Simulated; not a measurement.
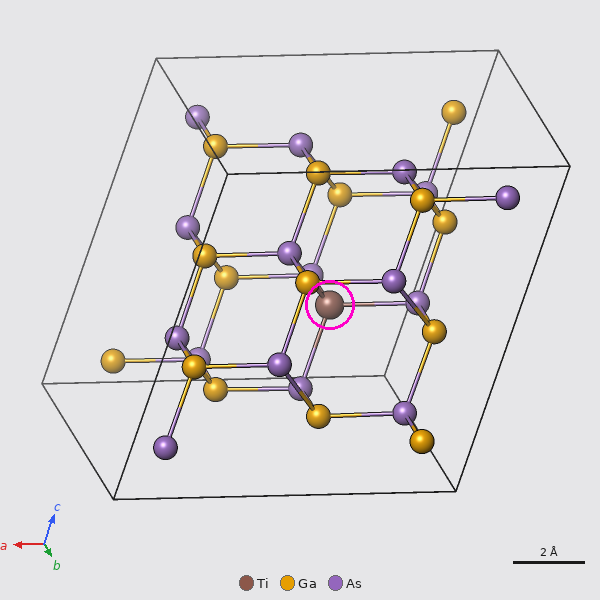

An orthographic ball-and-stick view of the structure, from a general direction. The edges of the supercell are marked. The host is GaAs, in a cell of 32 sites, and the cell carries a charge of -1. A ring marks the defect's site.

Q: What kind of defect was put in?

A: Titanium on a gallium site (a substitutional impurity). It is bonded to four As in a tetrahedral arrangement at about 2.5 Å.

The atoms were relaxed in the host's cell with the program, DFT r2SCAN, scalar-relativistic, plane waves, PAW.

The r2SCAN relaxation behind this (32 atoms in its input) took 2.1 min of wall time on 8 threads of Intel Xeon Platinum 8488C (Sapphire Rapids), with a peak memory of 9.3 GiB. The machine was shared, and the program was a development build.
